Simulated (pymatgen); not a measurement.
# V₃Sb with part of its V replaced by P

V₃Sb, cubic, space group Pm3̄n (No. 223), with a = 4.900 Å. Kinematic patterns for Cu Kα₁ radiation (1.5406 Å), with 5 %, 20 % and 40 % of the V atoms replaced at random by P. Each pattern is scaled to its strongest line.

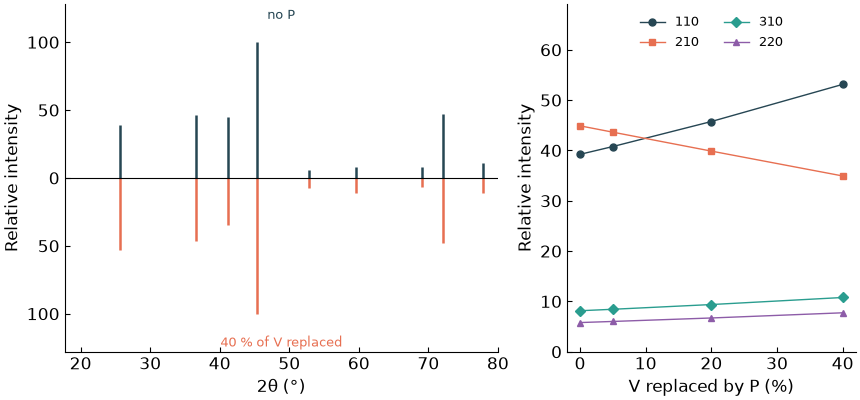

(110) at 25.69° changes most, from 39 % of the strongest line to 53 %. P has 15 electrons, V 23, so the site scatters X-rays less strongly, and lines in which it adds to or cancels the other atoms grow or fade. The cell was kept fixed, so the lines stay where they are; in a real solid solution the lattice constants would change too and shift them.

Unless a measurement is named, the values are calculated.

Measured cost of the runs behind these results (pymatgen, X-ray powder pattern, V3Sb): 3 runs, 1.3 s each, on 1 thread of Arm Neoverse V2, shared host.
